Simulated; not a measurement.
## Mg_Si (site 1) in CaMg3Si4O12 (C2), charge 0

How does the lattice of CaMg3Si4O12 (C2) respond to Mg_Si (site 1) at charge 0, and which states lie at the filling edge? The model is a cell of 80 host atoms with 1 Si taken out and 1 Mg put in.

Program: an electronic-structure code. Level of theory: plane-wave PAW DFT, PBEsol; relaxation and single points of a defect supercell. Results are calculated unless marked as measured.

### 1. The structure

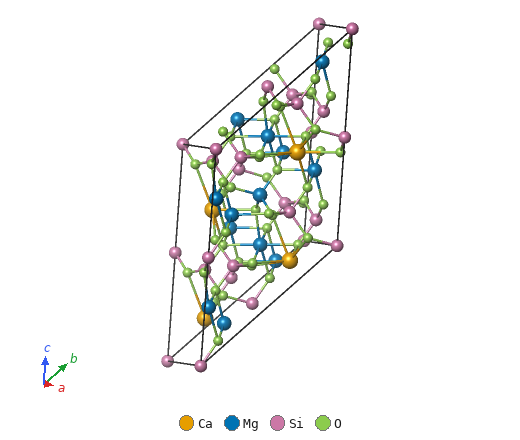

Start, viewed slightly off an axis; calcium orange, magnesium blue, silicon pink, oxygen green. Bonds to atoms that aren't drawn are left out. Some periodic images of atoms are drawn too.

The cell holds 80 atoms: 4 Ca, 13 Mg, 15 Si and 48 O. Cell: a = 10.321 Å, b = 9.607 Å, c = 13.176 Å, α = 51.0°, β = 61.9°, γ = 82.7°. It derives from CaMg3Si4O12 (space group C2). Nearest the centre at fractional (0.603, 0.408, 0.302): Mg27 at 0.00 Å, O59 at 1.60 Å, O43 at 1.62 Å, O75 at 1.66 Å, O71 at 1.68 Å, Ca1 at 3.01 Å, Si23 at 3.08 Å, Si22 at 3.12 Å.

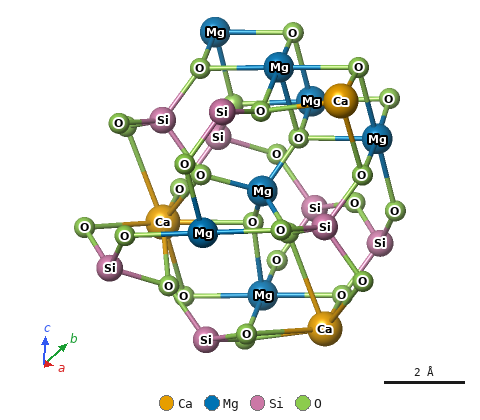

The atoms within 5 Å of the centre.

Known beforehand: the electronic dielectric constant, principal values (2.94, 2.96, 3.04), and the static one, principal values (7.02, 8.02, 8.51), from a response run on this crystal (DFPT, PBEsol) at that run's own cell.

The cell's shortest repeat is 9.6 Å.

### 2. Relaxation, PBEsol

Each atom starts 0.05 Å or so off its site in a random direction. Forces are taken at one point at (¼, ¼, ¼).

A first try with fixed occupations did not converge (100 cycles in all, 60 s). This run has a Fermi–Dirac width of 0.01 eV.

Contents of q0.relax_smeared/input.yaml:

```yaml
crystal:
  lattice:
    - [-1.56522574, 8.88673613, 5.01060885]
    - [8.16220748, 0.0, 5.06687067]
    - [9.72743322, 8.88673613, 0.05626182]
  atoms:
    - { symbol: Ca, position: [0.40057932, 0.09942068, 0.40057932] }
    - { symbol: Ca, position: [0.40057932, 0.09942068, 0.90057932] }
    - { symbol: Ca, position: [0.90057932, 0.59942068, 0.40057932] }
    - { symbol: Ca, position: [0.90057932, 0.59942068, 0.90057932] }
    - { symbol: Mg, position: [0.20434025, 0.29565975, 0.20434025] }
    - { symbol: Mg, position: [0.20434025, 0.29565975, 0.70434025] }
    - { symbol: Mg, position: [0.70434025, 0.79565975, 0.20434025] }
    - { symbol: Mg, position: [0.70434025, 0.79565975, 0.70434025] }
    - { symbol: Mg, position: [0.04814516, 0.95185484, 0.04814516] }
    - { symbol: Mg, position: [0.04814516, 0.95185484, 0.54814516] }
    - { symbol: Mg, position: [0.54814516, 0.45185484, 0.04814516] }
    - { symbol: Mg, position: [0.54814516, 0.45185484, 0.54814516] }
    - { symbol: Mg, position: [0.37229638, 0.62770362, 0.37229638] }
    - { symbol: Mg, position: [0.37229638, 0.62770362, 0.87229638] }
    - { symbol: Mg, position: [0.87229638, 0.12770362, 0.37229638] }
    - { symbol: Mg, position: [0.87229638, 0.12770362, 0.87229638] }
    - { symbol: Si, position: [0.14703778, 0.34875196, 0.44414835] }
    - { symbol: Si, position: [0.14703778, 0.34875196, 0.94414835] }
    - { symbol: Si, position: [0.64703778, 0.84875196, 0.44414835] }
    - { symbol: Si, position: [0.64703778, 0.84875196, 0.94414835] }
    - { symbol: Si, position: [0.44414835, 0.06006191, 0.14703778] }
    - { symbol: Si, position: [0.44414835, 0.06006191, 0.64703778] }
    - { symbol: Si, position: [0.94414835, 0.56006191, 0.14703778] }
    - { symbol: Si, position: [0.94414835, 0.56006191, 0.64703778] }
    - { symbol: Si, position: [0.10340743, 0.90791398, 0.30247224] }
    - { symbol: Si, position: [0.10340743, 0.90791398, 0.80247224] }
    - { symbol: Si, position: [0.60340743, 0.40791398, 0.30247224] }
    - { symbol: Si, position: [0.60340743, 0.40791398, 0.80247224] }
    - { symbol: Si, position: [0.30247224, 0.68620635, 0.10340743] }
    - { symbol: Si, position: [0.30247224, 0.68620635, 0.60340743] }
    - { symbol: Si, position: [0.80247224, 0.18620635, 0.10340743] }
    - { symbol: Si, position: [0.80247224, 0.18620635, 0.60340743] }
    - { symbol: O, position: [0.18391684, 0.2127018, 0.4063647] }
    - { symbol: O, position: [0.18391684, 0.2127018, 0.9063647] }
    - { symbol: O, position: [0.68391684, 0.7127018, 0.4063647] }
    - { symbol: O, position: [0.68391684, 0.7127018, 0.9063647] }
    - { symbol: O, position: [0.4063647, 0.19701666, 0.18391684] }
    - { symbol: O, position: [0.4063647, 0.19701666, 0.68391684] }
    - { symbol: O, position: [0.9063647, 0.69701666, 0.18391684] }
    - { symbol: O, position: [0.9063647, 0.69701666, 0.68391684] }
    - { symbol: O, position: [0.06554872, 0.04019463, 0.3446763] }
    - { symbol: O, position: [0.06554872, 0.04019463, 0.8446763] }
    - { symbol: O, position: [0.56554872, 0.54019463, 0.3446763] }
    - { symbol: O, position: [0.56554872, 0.54019463, 0.8446763] }
    - { symbol: O, position: [0.3446763, 0.54958035, 0.06554872] }
    - { symbol: O, position: [0.3446763, 0.54958035, 0.56554872] }
    - { symbol: O, position: [0.8446763, 0.04958035, 0.06554872] }
    - { symbol: O, position: [0.8446763, 0.04958035, 0.56554872] }
    - { symbol: O, position: [0.23958827, 0.37304052, 0.00408905] }
    - { symbol: O, position: [0.23958827, 0.37304052, 0.50408905] }
    - { symbol: O, position: [0.73958827, 0.87304052, 0.00408905] }
    - { symbol: O, position: [0.73958827, 0.87304052, 0.50408905] }
    - { symbol: O, position: [0.00408905, 0.38328216, 0.23958827] }
    - { symbol: O, position: [0.00408905, 0.38328216, 0.73958827] }
    - { symbol: O, position: [0.50408905, 0.88328216, 0.23958827] }
    - { symbol: O, position: [0.50408905, 0.88328216, 0.73958827] }
    - { symbol: O, position: [0.01344268, 0.90595329, 0.23249688] }
    - { symbol: O, position: [0.01344268, 0.90595329, 0.73249688] }
    - { symbol: O, position: [0.51344268, 0.40595329, 0.23249688] }
    - { symbol: O, position: [0.51344268, 0.40595329, 0.73249688] }
    - { symbol: O, position: [0.23249688, 0.84810715, 0.01344268] }
    - { symbol: O, position: [0.23249688, 0.84810715, 0.51344268] }
    - { symbol: O, position: [0.73249688, 0.34810715, 0.01344268] }
    - { symbol: O, position: [0.73249688, 0.34810715, 0.51344268] }
    - { symbol: O, position: [0.45978569, 0.79368823, 0.05974129] }
    - { symbol: O, position: [0.45978569, 0.79368823, 0.55974129] }
    - { symbol: O, position: [0.95978569, 0.29368823, 0.05974129] }
    - { symbol: O, position: [0.95978569, 0.29368823, 0.55974129] }
    - { symbol: O, position: [0.05974129, 0.68678478, 0.45978569] }
    - { symbol: O, position: [0.05974129, 0.68678478, 0.95978569] }
    - { symbol: O, position: [0.55974129, 0.18678478, 0.45978569] }
    - { symbol: O, position: [0.55974129, 0.18678478, 0.95978569] }
    - { symbol: O, position: [0.28693546, 0.96796815, 0.1809872] }
    - { symbol: O, position: [0.28693546, 0.96796815, 0.6809872] }
    - { symbol: O, position: [0.78693546, 0.46796815, 0.1809872] }
    - { symbol: O, position: [0.78693546, 0.46796815, 0.6809872] }
    - { symbol: O, position: [0.1809872, 0.56410919, 0.28693546] }
    - { symbol: O, position: [0.1809872, 0.56410919, 0.78693546] }
    - { symbol: O, position: [0.6809872, 0.06410919, 0.28693546] }
    - { symbol: O, position: [0.6809872, 0.06410919, 0.78693546] }
  supercell: [1, 1, 1]
  defects: [{ substitution: { at: 26, symbol: Mg } }]
basis:
  ecutwfc: 420
  xc_grid: 2
hamiltonian:
  xc: pbesol
kpoints:
  mp_grid: { grid: [1, 1, 1], shift: [0.25, 0.25, 0.25] }
scf:
  occupations: { method: fermi_dirac, width: 0.01 }
  max_iter: 100
output:
  forces: true
  charged_corrections:
    epsilon: [[2.95, 0.0, 0.03], [0.0, 2.96, 0.0], [0.03, 0.0, 3.03]]
    static_epsilon: [[8.32, 0.0, -0.49], [0.0, 8.02, 0.0], [-0.49, 0.0, 7.21]]
relax:
  f_tol: 0.02
  max_steps: 80
  random_displacement: { amplitude: 0.05, seed: 2410 }
checkpoint:
  write: "../q0.relax_smeared.run"
  compress: false
  write_wavefunctions: true
  write_every: 100000
```

Started as:

```sh
> dft run input.yaml --threads 4 --pin off --max-ram 7536MiB --backend cpu --events-out ev --progress --plain --runs-dir out
```

Numbers of over 12 decimals in the logs are rounded to 6 here.

What it wrote:

```text
[... repeated set-up lines and file paths are left out, and long positions are rounded to six places ...]
Engine: dft, aarch64-unknown-linux-gnu
Pseudopotentials: kind: paw
Pseudopotential: Ca, paw, valence charge 10, recommended cutoff 420 eV (normal), Ca.paw
Pseudopotential: Mg, paw, valence charge 10, recommended cutoff 420 eV (normal), Mg.paw
Pseudopotential: Si, paw, valence charge 4, recommended cutoff 420 eV (normal), Si.paw
Pseudopotential: O, paw, valence charge 6, recommended cutoff 420 eV (normal), O.paw
Functional definition: PBEsol
  exchange = pbesol_x
  correlation = pbesol_c
Crystal: 80 atoms, lattice volume = 867.851 Å³
Basis set: ecut = 420 eV, 16945 PW (Γ), exchange–correlation on 144×144×180 points (8 copies of the dense FFT grid, shifted against one another)
Bands: 339, of which v1, the nominal top of the filled ones, is band 259 counted from 1 (258 counted from 0)
Symmetry: 1 space group operations
k-points: 1
Non-local potential: Ca, projectors of the file, l = 0: 3, l = 1: 2, l = 2: 2
Non-local potential: Mg, projectors of the file, l = 0: 3, l = 1: 2, l = 2: 1
Non-local potential: Si, projectors of the file, l = 0: 2, l = 1: 2, l = 2: 2
Non-local potential: O, projectors of the file, l = 0: 2, l = 1: 2, l = 2: 1
PAW form: soft (Blöchl's): semilocal exchange-correlation on the pseudo side does not see the compensation charge
PAW frozen core: Ca, regenerated for the run's functional, and the local potential with it (the file was generated under x = pbe(κ = 0.804, μ = 0.219515), c = pbe(β = 0.066725))
PAW frozen core: Mg, regenerated for the run's functional, and the local potential with it (the file was generated under x = pbe(κ = 0.804, μ = 0.219515), c = pbe(β = 0.066725))
PAW frozen core: Si, regenerated for the run's functional, and the local potential with it (the file was generated under x = pbe(κ = 0.804, μ = 0.219515), c = pbe(β = 0.066725))
PAW frozen core: O, regenerated for the run's functional, and the local potential with it (the file was generated under x = pbe(κ = 0.804, μ = 0.219515), c = pbe(β = 0.066725))
PAW one-centre angular grid: Ca, 110 points (default); XC on 64 Gauss nodes
PAW one-centre angular grid: Mg, 110 points (default); XC on 64 Gauss nodes
PAW one-centre angular grid: Si, 110 points (default); XC on 64 Gauss nodes
PAW one-centre angular grid: O, 110 points (default); XC on 64 Gauss nodes
Initial density: superposition of atomic densities (neutral atoms: chi_scale 0, normalization atom), corrected by the library's trained network
Initial wavefunctions: pseudopotential atomic-orbital guess
Functional: x = pbesol(κ = 0.804, μ = 0.123457), c = pbesol(β = 0.046)
SCF iter   1: F=—  HF=-68375.545956 eV  |F-HF|=—  |Δ(HF+E_count)|=         —  Δρ=3.61e-2  dr2=1.55e1  ethr=1.77e-3  ⟨swp⟩=7.0  Hψ=1604  notcnv=0  defer=57
preconditioner: auto → Resta (q_TF=auto, 2.503 Å⁻¹)  ε∞=3.5  [insulator: Δε(μ)=0.144 eV  Ē_g=15.918 eV  σ=0.010 eV  W_gap=1.00  n_scr=224 (ndim 8)  ℏωp=25.4 eV  f_vac=0.008  D(μ)=0.31/eV (n_scr^D=0)  ε∞_Penn≈3.5]
SCF iter   2: F=—  HF=-68374.593930 eV  |F-HF|=—  |Δ(HF+E_count)|=   9.52e-1  Δρ=2.79e-2  dr2=6.93e0  ethr=1.77e-3  ⟨swp⟩=2.0  Hψ=540  notcnv=0  defer=72
SCF iter   3: F=—  HF=-68373.982875 eV  |F-HF|=—  |Δ(HF+E_count)|=   6.11e-1  Δρ=1.54e-2  dr2=1.30e0  ethr=1.34e-3  ⟨swp⟩=1.0  Hψ=390  notcnv=0  defer=75
SCF iter   4: F=—  HF=-68373.981746 eV  |F-HF|=—  |Δ(HF+E_count)|=   1.13e-3  Δρ=2.74e-2  dr2=5.46e0  ethr=2.51e-4  ⟨swp⟩=2.0  Hψ=414  notcnv=0  defer=75  recentre
SCF iter   5: F=—  HF=-68373.991585 eV  |F-HF|=—  |Δ(HF+E_count)|=   9.84e-3  Δρ=2.31e-2  dr2=7.84e0  ethr=2.51e-4  ⟨swp⟩=2.0  Hψ=528  notcnv=0  defer=75
SCF iter   6: F=—  HF=-68373.845180 eV  |F-HF|=—  |Δ(HF+E_count)|=   1.46e-1  Δρ=1.44e-2  dr2=2.88e0  ethr=2.51e-4  ⟨swp⟩=1.0  Hψ=264  notcnv=0  defer=75
SCF iter   7: F=—  HF=-68373.775196 eV  |F-HF|=—  |Δ(HF+E_count)|=   7.00e-2  Δρ=9.04e-3  dr2=6.38e-1  ethr=2.51e-4  ⟨swp⟩=1.0  Hψ=264  notcnv=0  defer=75
SCF iter   8: F=—  HF=-68373.767120 eV  |F-HF|=—  |Δ(HF+E_count)|=   8.08e-3  Δρ=1.25e-2  dr2=1.11e0  ethr=1.23e-4  ⟨swp⟩=1.0  Hψ=264  notcnv=0  defer=75
SCF iter   9: F=—  HF=-68373.759475 eV  |F-HF|=—  |Δ(HF+E_count)|=   7.65e-3  Δρ=7.55e-3  dr2=4.29e-1  ethr=1.23e-4  ⟨swp⟩=1.0  Hψ=264  notcnv=0  defer=75
SCF iter  10: F=—  HF=-68373.753972 eV  |F-HF|=—  |Δ(HF+E_count)|=   5.50e-3  Δρ=6.60e-3  dr2=3.39e-1  ethr=8.27e-5  ⟨swp⟩=1.0  Hψ=264  notcnv=0  defer=75
SCF iter  11: F=—  HF=-68373.744872 eV  |F-HF|=—  |Δ(HF+E_count)|=   9.10e-3  Δρ=1.90e-3  dr2=3.46e-2  ethr=6.54e-5  ⟨swp⟩=1.0  Hψ=264  notcnv=0  defer=75
SCF iter  12: F=—  HF=-68373.744774 eV  |F-HF|=—  |Δ(HF+E_count)|=   9.88e-5  Δρ=2.23e-3  dr2=4.18e-2  ethr=6.68e-6  ⟨swp⟩=1.0  Hψ=264  notcnv=0  defer=75
SCF iter  13: F=—  HF=-68373.744287 eV  |F-HF|=—  |Δ(HF+E_count)|=   4.87e-4  Δρ=9.76e-4  dr2=7.75e-3  ethr=6.68e-6  ⟨swp⟩=1.0  Hψ=264  notcnv=0  defer=75
SCF iter  14: F=—  HF=-68373.744298 eV  |F-HF|=—  |Δ(HF+E_count)|=   1.09e-5  Δρ=2.66e-4  dr2=5.08e-4  ethr=1.50e-6  ⟨swp⟩=1.0  Hψ=339  notcnv=0  defer=75
SCF iter  15: F=—  HF=-68373.744284 eV  |F-HF|=—  |Δ(HF+E_count)|=   1.34e-5  Δρ=2.15e-4  dr2=4.23e-4  ethr=9.80e-8  ⟨swp⟩=1.0  Hψ=264  notcnv=0  defer=75
[...]
SCF 1 converged in 18 iterations: F = -68373.744262 eV  dr2 = 4.98e-6
  greatest PAW one-centre occupation: 1.002 electrons in one spin orbital (limit 2), on the Mg atom at site 26 (counted from 0), in its partial waves of l = 1
relax step   1: F+E_penalty+E_count = -68373.74426211 eV  Δ(F+E_penalty+E_count) = +0.000e0 eV  max|allowed force component| = 9.210e0 eV/Å  Δτ_max = 0.0000 Å  (18 SCF iters, dr2 threshold 1.00e-5 eV, accepted)
[...]
relax step   2: F+E_penalty+E_count = -68376.55226445 eV  Δ(F+E_penalty+E_count) = -2.808e0 eV  max|allowed force component| = 4.970e0 eV/Å  Δτ_max = 0.1087 Å  (12 SCF iters, dr2 threshold 1.00e-4 eV, accepted)
relax step   3: F+E_penalty+E_count = -68378.35476528 eV  Δ(F+E_penalty+E_count) = -1.803e0 eV  max|allowed force component| = 1.067e0 eV/Å  Δτ_max = 0.1487 Å  (13 SCF iters, dr2 threshold 1.00e-4 eV, accepted)
relax step   4: F+E_penalty+E_count = -68378.58016627 eV  Δ(F+E_penalty+E_count) = -2.254e-1 eV  max|allowed force component| = 3.355e-1 eV/Å  Δτ_max = 0.2000 Å  (13 SCF iters, dr2 threshold 7.11e-5 eV, accepted)
relax step   5: F+E_penalty+E_count = -68378.62783044 eV  Δ(F+E_penalty+E_count) = -4.766e-2 eV  max|allowed force component| = 2.040e-1 eV/Å  Δτ_max = 0.0447 Å  (12 SCF iters, dr2 threshold 7.03e-6 eV, accepted)
relax step   6: F+E_penalty+E_count = -68378.65084093 eV  Δ(F+E_penalty+E_count) = -2.301e-2 eV  max|allowed force component| = 2.329e-1 eV/Å  Δτ_max = 0.2000 Å  (14 SCF iters, dr2 threshold 4.11e-6 eV, accepted)
relax step   7: F+E_penalty+E_count = -68378.67978148 eV  Δ(F+E_penalty+E_count) = -2.894e-2 eV  max|allowed force component| = 1.001e-1 eV/Å  Δτ_max = 0.0578 Å  (12 SCF iters, dr2 threshold 2.01e-5 eV, accepted)
relax step   8: F+E_penalty+E_count = -68378.66267930 eV  Δ(F+E_penalty+E_count) = +1.710e-2 eV  max|allowed force component| = 2.410e-1 eV/Å  Δτ_max = 0.1956 Å  (16 SCF iters, dr2 threshold 1.85e-6 eV, rejected (line search))
relax step   9: F+E_penalty+E_count = -68378.69642533 eV  Δ(F+E_penalty+E_count) = -1.664e-2 eV  max|allowed force component| = 4.419e-2 eV/Å  Δτ_max = 0.0947 Å  (15 SCF iters, accepted)
relax step  10: F+E_penalty+E_count = -68378.69750697 eV  Δ(F+E_penalty+E_count) = -1.082e-3 eV  max|allowed force component| = 9.369e-2 eV/Å  Δτ_max = 0.0556 Å  (15 SCF iters, accepted)
relax step  11: F+E_penalty+E_count = -68378.69906835 eV  Δ(F+E_penalty+E_count) = -1.561e-3 eV  max|allowed force component| = 3.363e-2 eV/Å  Δτ_max = 0.0126 Å  (13 SCF iters, dr2 threshold 1.71e-6 eV, accepted)
[...]
relax step  12: F+E_penalty+E_count = -68378.69954527 eV  Δ(F+E_penalty+E_count) = -4.769e-4 eV  max|allowed force component| = 9.400e-3 eV/Å  Δτ_max = 0.0139 Å  (13 SCF iters, accepted)
NSCF: frozen V_eff on 1 k-points
the band table was solved once a step of the walk had ended and its energy, with any forces and stress, was formed, with the checks that follow a solve (1373 applications of the Hamiltonian). They found nothing against the state; [...]
SCF converged after 13 iterations
Free energy (F): -68378.699545 eV
Harris-Foulkes:  -68378.699545 eV  (|F-HF|=4.25e-8)
Internal energy: -68378.675435 eV  (E = F + TS)
E sigma→0 (E₀):  -68378.687490 eV
Entropy (-TS):   -0.024111 eV (-0.301 meV/atom)
Fermi energy:    5.625833 eV
--- Per-component energies (eV) ---
  E_band       = -5113.020153
  E_kinetic    = 11320.256480
  E_local      = -41300.898765  (includes V_loc(G=0)·N_el)
  E_nonlocal   = 4188.828781
  E_hartree    = 14747.391807
  E_xc         = -5292.100468
  E_vxc        = -6433.255264  (∫ρ·V_xc dr)
  E_paw        = -21825.488581  (= ΣΔE_a)
  E_vpaw       = -2382.857434  (= ΣTr[D̂ρ^β])
  E_aug_tail   = 0.120829  (compensation charges beyond the density's cutoff)
  E_ewald      = -30220.193135
  E_core_change = 3.407616  (= ΣΔE_core)
  E_smearing   = -0.024111  (= −TS)
  E_closure    = 0.000000  (closes the sum)
  Σ components = -68378.699545   (vs F -68378.699545, Δ=0.00e0)
--- Forces (eV/Å), atoms counted from 1 ---
  atom   1  Ca    -0.00435012     0.00225704     0.00128765
  atom   2  Ca     0.00037418     0.00247387     0.00460971
  [... 4 atoms left out ...]
  atom   7  Mg     0.00258393    -0.00240463     0.00140438
  [... 5 atoms left out ...]
  atom  13  Mg    -0.00031652     0.00406750     0.00168643
  [... 8 atoms left out ...]
  atom  22  Si     0.00067907     0.00141788    -0.00305918
  atom  23  Si     0.00242061     0.00004292     0.00327704
  [... 3 atoms left out ...]
  atom  27  Mg     0.00101265    -0.00461076     0.00205282
  [... 15 atoms left out ...]
  atom  43  O      0.00025083    -0.00436643    -0.00112826
  [... 15 atoms left out ...]
  atom  59  O      0.00160169    -0.00448492     0.00110269
  [... 11 atoms left out ...]
  atom  71  O     -0.00249904     0.00144927     0.00233036
  [... 3 atoms left out ...]
  atom  75  O      0.00031735    -0.00027590    -0.00084942
  [... 5 atoms left out ...]
  max |Σ_I F_I| component: 3.43e-5 eV/Å
--- Band table (eV) ---
  k-point 0: bands = ["-67.0236", "-66.9470", "-66.8012", "-66.6101", [... 331 left out ...] "16.8571", "16.9481", "16.9640", "17.0186"]
--- Relaxed structure (12 steps of the walk, 11 accepted, 0 SCFs on fresh bases) ---
  F+E_penalty+E_count = -68378.69954527 eV   max|allowed force component| = 9.400e-3 eV/Å
  atoms:
    - { symbol: Ca, position: [0.400306, 0.099870, 0.401021] }
    - { symbol: Ca, position: [0.406506, 0.102015, 0.891218] }
    [... 4 atoms left out ...]
    - { symbol: Mg, position: [0.707197, 0.802982, 0.198258] }
    [... 5 atoms left out ...]
    - { symbol: Mg, position: [0.379377, 0.638166, 0.365159] }
    [... 8 atoms left out ...]
    - { symbol: Si, position: [0.460130, 0.059341, 0.639231] }
    - { symbol: Si, position: [0.965501, 0.575910, 0.125732] }
    [... 3 atoms left out ...]
    - { symbol: Mg, position: [0.629023, 0.410254, 0.296127] }
    [... 15 atoms left out ...]
    - { symbol: O, position: [0.566690, 0.561625, 0.344483] }
    [... 15 atoms left out ...]
    - { symbol: O, position: [0.506371, 0.401065, 0.227865] }
    [... 11 atoms left out ...]
    - { symbol: O, position: [0.596276, 0.155709, 0.467150] }
    [... 3 atoms left out ...]
    - { symbol: O, position: [0.828043, 0.514092, 0.124345] }
    [... 5 atoms left out ...]
```

Run time: 3 min. Hardware: 4 threads of Arm Neoverse V2, shared host; peak memory 2 GiB.

(Part 1 of 2 ends here.)

[Logs are printed without paths, hosts, clocks, repeated set-up lines and the standing remarks that a program may print on its own settings, such as how far it seeks lower states.]

[Hosts, paths, dates, database ids (printed as entryN), source tags and the programs' standing remarks are cut or masked in the printed files.]

[A defect's name tells the site on which it was built; relaxed atoms can leave that site.]

[For some hosts the program warned that the k-mesh of the response run may be too coarse for force constants and the static dielectric constant; such warnings are not shown here.]
